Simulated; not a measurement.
# Zr_Mg (+2) in a 54-atom cell of MgO (Fm-3m), part 2 of 2

One charge state (+2) of a substitutional impurity in MgO (Fm-3m), run in a cell of 54 host atoms with 1 Mg taken out and 1 Zr put in.

Plane-wave PAW DFT, r2SCAN; relaxation and single points of a defect supercell at fixed charge in a uniform background.

So far: The structure; Relaxation, r2SCAN.

## 3. Single point

Level of this step: plane-wave PAW DFT, r2SCAN; single point of a charged defect supercell on the structure relaxed with r2SCAN; PAW set soft_1.

Defect states can disperse in a cell of this size, so the energy is taken again at a 2×2×2 shifted mesh, on the relaxed structure. This run also reports how far each state near the gap is spread.

The sampling is now a 2×2×2 shifted mesh.

Input file qp2.point/input.yaml:

```yaml
crystal:
  checkpoint: "../qp2.relax.run"
  host: checkpoint
total_charge: 2
basis:
  ecutwfc: 500
  xc_grid: 2
hamiltonian:
  xc: r2scan
  pseudopotentials: { kind: paw, paw: { folder: soft_1 } }
kpoints:
  mp_grid: { grid: [2, 2, 2], shift: [0.5, 0.5, 0.5] }
scf:
  occupations: { method: fermi_dirac, width: 0.01 }
  max_iter: 100
output:
  forces: true
  eigenvalues: true
  charged_corrections:
    epsilon: 3.24
    static_epsilon: 10.37
    defect_position: [0.666667, 0.666667, 0.333333]
  eigenstates: { localisation: true }
  populations: true
checkpoint:
  read: "../qp2.relax.run"
  write: "../qp2.point.run"
  compress: false
  write_wavefunctions: false
  write_every: 100000
```

Launch:

```console
$ dft run input.yaml --threads 4 --pin off --max-ram 7536MiB --backend cpu --events-out ev --progress --plain --runs-dir out
```

Numbers of over 12 decimals in the logs are rounded to 6 here.

The program printed:

```text
[...]
Warning: at least one further symmetry operation maps every atom of the structure, as the run holds it, onto an atom to within 2.61e-5 (fractional), and is not used: no operation is sought that the atoms, as the run holds them, miss by more than 2.00e-5, [...]
crystal.checkpoint: the structure is that of <dir>, a `relax` run, at its step 6: its result, under r2scan at a charge of 2 e; 54 atoms read, 0 with a starting moment; crystal.structure_sha256 for this input is
[...]
Crystal: 54 atoms, lattice volume = 502.776 Å³
Basis set: ecut = 500 eV, 12675 PW (Γ), exchange–correlation on 144×144×144 points (8 copies of the dense FFT grid, shifted against one another)
Bands: 270, of which v1, the nominal top of the filled ones, is band 216 counted from 1 (215 counted from 0)
Symmetry: 1 space group operations
[...]
k-points: 4 of 8 (time reversal used)
[...]
SCF iter   7: F=-69745.728736 eV  HF=-69745.728736 eV  |F-HF|=3.39e-9  |Δ(HF+E_count)|=   1.48e-8  Δρ=1.78e-6  dr2=9.32e-9  dr2_τ=1.14e-9  ethr=2.31e-11  ⟨swp⟩=7.8  Hψ=3701  notcnv=0
SCF 1 converged in 7 iterations: F = -69745.728736 eV  dr2 = 9.32e-9
[...]
SCF converged after 7 iterations
Free energy (F): -69745.728736 eV
[...]
Internal energy: -69745.728736 eV  (E = F + TS)
E sigma→0 (E₀):  -69745.728736 eV
Fermi energy:    10.661675 eV
[...]
--- Forces (eV/Å), atoms counted from 1 ---
  atom   1  Mg     0.00124077     0.00135564    -0.01977707
  atom   2  O      0.00627519     0.00590538     0.00138414
  [... 10 atoms left out ...]
  atom  13  Mg     0.00523329     0.00043437    -0.00510723
  [... 14 atoms left out ...]
  atom  28  O     -0.02237499    -0.02211949    -0.06645415
  [... 3 atoms left out ...]
  atom  32  O     -0.02500693    -0.06586390    -0.02289839
  [... 1 atom left out ...]
  atom  34  O      0.06669480     0.02580986     0.02290165
  [... 2 atoms left out ...]
  atom  37  Mg    -0.00019815     0.00530775    -0.00552729
  [... 6 atoms left out ...]
  atom  44  O     -0.06617364    -0.02475124    -0.02287608
  [... 1 atom left out ...]
  atom  46  O      0.02517003     0.06727365     0.02270340
  [... 2 atoms left out ...]
  atom  49  Mg     0.01369337     0.01373874    -0.00023351
  atom  50  O      0.02224529     0.02301867     0.06642493
  atom  51  Zr    -0.00045951    -0.00002166     0.00028254
  [... 3 atoms left out ...]
  max |Σ_I F_I| component: 1.62e-2 eV/Å
--- Charged-cell corrections in eV (Makov–Payne, q = +2.000 e, ε = 3.240 of the electrons, 10.370 with the ions) ---
[...]
E_corr1          = +3.228629  (monopole, q²α_M/2εL)
  F Makov-Payne    = n/a  (the rows are of the electrons' constant alone; dft place-levels tells what screens the charge)
[...]
--- Band table (eV) ---
[...]
[... further k-points left out ...]
--- Löwdin populations: 54 sites ---
  site symbol       q [e]
     0     Mg      8.4275
     1      O      7.4166
  [... 10 atoms left out ...]
    12     Mg      8.4198
  [... 14 atoms left out ...]
    27      O      7.1714
  [... 3 atoms left out ...]
    31      O      7.1714
  [... 1 atom left out ...]
    33      O      7.1714
  [... 2 atoms left out ...]
    36     Mg      8.4198
  [... 6 atoms left out ...]
    43      O      7.1714
  [... 1 atom left out ...]
    45      O      7.1714
  [... 2 atoms left out ...]
    48     Mg      8.4200
    49      O      7.1714
    50     Zr     10.7108
  [... 3 atoms left out ...]
  spilling = 0.008079 (of n_electrons = 432.000000)
```

Run time: 60 s. Hardware: 4 threads of Arm Neoverse V1, shared host; peak memory 3.4 GiB; 3.9 min of CPU time.

Under r2SCAN at a 2×2×2 shifted mesh the largest force component on this structure is 0.07 eV/Å.

From eigenstates.tsv, first k-point; energies on the run's zero. The participation number counts the atoms that a state is spread over, of 54; bands count from 0.

| spin | band | energy (eV) | occupation | participation | largest share on | share |
| --- | --- | --- | --- | --- | --- | --- |
| both | 210 | 7.625 | 2.00 | 20.5 | O30 | 0.06 |
| both | 211 | 7.677 | 2.00 | 24.1 | O6 | 0.07 |
| both | 212 | 7.764 | 2.00 | 22.0 | O24 | 0.08 |
| both | 213 | 7.764 | 2.00 | 22.0 | O12 | 0.08 |
| both | 214 | 8.042 | 2.00 | 25.3 | O6 | 0.06 |
| both | 215 | 8.042 | 2.00 | 25.3 | O6 | 0.06 |
| both | 216 | 13.286 | 0.00 | 2.6 | Zr51 | 0.61 |
| both | 217 | 13.296 | 0.00 | 2.6 | Zr51 | 0.61 |
| both | 218 | 13.296 | 0.00 | 2.6 | Zr51 | 0.61 |
| both | 219 | 14.276 | 0.00 | 53.3 | O28 | 0.02 |
| both | 220 | 16.221 | 0.00 | 52.8 | O28 | 0.02 |

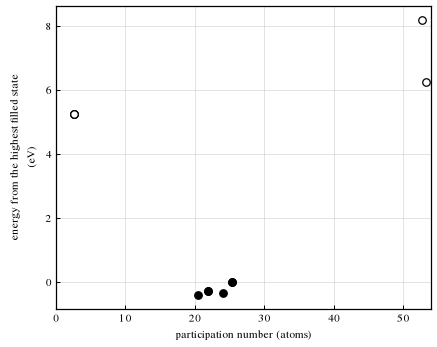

States next to the filling edge at the first k-point: energy against spread. Filled marks are occupied, open marks empty.

Under r2SCAN at the first k-point of a 2×2×2 shifted mesh, the highest filled state is spread over 25 of 54 atoms, and the lowest empty one, 5.24 eV above it, is spread over 3 of 54 atoms.

Valence electrons by atom (Löwdin), nearest atoms first, with the excess over far atoms of the same element, which can also hold differences between inequivalent host sites (the log counts sites from 0):

| atom | distance from the centre (Å) | electrons | excess |
| --- | --- | --- | --- |
| Zr51 | 0.00 | 10.711 | - |
| O32 | 2.08 | 7.171 | -0.246 |
| O44 | 2.08 | 7.171 | -0.246 |
| O50 | 2.09 | 7.171 | -0.246 |
| O28 | 2.09 | 7.171 | -0.246 |
| O34 | 2.09 | 7.171 | -0.246 |
| O46 | 2.09 | 7.171 | -0.246 |
| Mg49 | 3.05 | 8.420 | -0.010 |

From the caveats of place-levels on the r2SCAN run of this state at a 2×2×2 shifted mesh, each cut to its opening words:

- charge +2: it parts from the run at its places by a charge that spreads by about 1.5 Å along one vector (1.3 Å or more is wide), by its potential at epsilon 3.24, taken [...]
- charge +2: its alignment with the host at atomic sites is doubtful: the cell is too small to show whether the defect's potential has decayed: take a larger one

## 4. Outcome

```json
{
 "charge": "+2",
 "total moment": "none, the run has no spin polarisation",
 "energy gained in the first finished relaxation of this state as set up": "1.76 eV, from the randomly displaced start",
 "largest displacement from the ideal sites": "0.08 Å",
 "neighbours of Zr51": "O 2.09, O 2.09, O 2.09, O 2.09, O 2.09, O 2.09 Å",
 "move of Zr51 off its site": "0.00 Å",
 "highest filled state at the first k-point": "spread over 25 of 54 atoms",
 "lowest empty state at the first k-point": "5.24 eV above it, spread over 3 of 54 atoms"
}
```

At charge +2 the cell relaxes by 1.76 eV from its start (a figure that depends in part on that start) in its first finished relaxation; after the last one (r2SCAN) atoms stand up to 0.08 Å from the ideal sites; at the first k-point the highest filled state is spread over 25 of 54 atoms and the lowest empty one lies 5.24 eV above it. place-levels (r2SCAN) holds charge +2 at 0 μB, and puts (+2/+1) at 4.15 eV above the valence top, with a gap of 5.68 eV. The energy fell by 1.762 eV from the randomly displaced start; against the sites as typed, Mg33 ends farthest off, by 0.08 Å, once the mean shift is taken out. Against a neutral run at the same places, place-levels reads the difference in charge as wide (1.50 Å where it is widest against the cell, wide from 1.26 Å); the carrier so read can be that of either run. Keep in mind: the images are only 8.9 Å apart; r2SCAN makes the gap too small and tends to spread out bound carriers.

[Logs are printed without paths, hosts, clocks, repeated set-up lines and the standing remarks that a program may print on its own settings, such as how far it seeks lower states.]

[Hosts, paths, dates, database ids (printed as entryN), source tags and the programs' standing remarks are cut or masked in the printed files.]

[A defect's name tells the site on which it was built; relaxed atoms can leave that site.]

[For some hosts the program warned that the k-mesh of the response run may be too coarse for force constants and the static dielectric constant; such warnings are not shown here.]
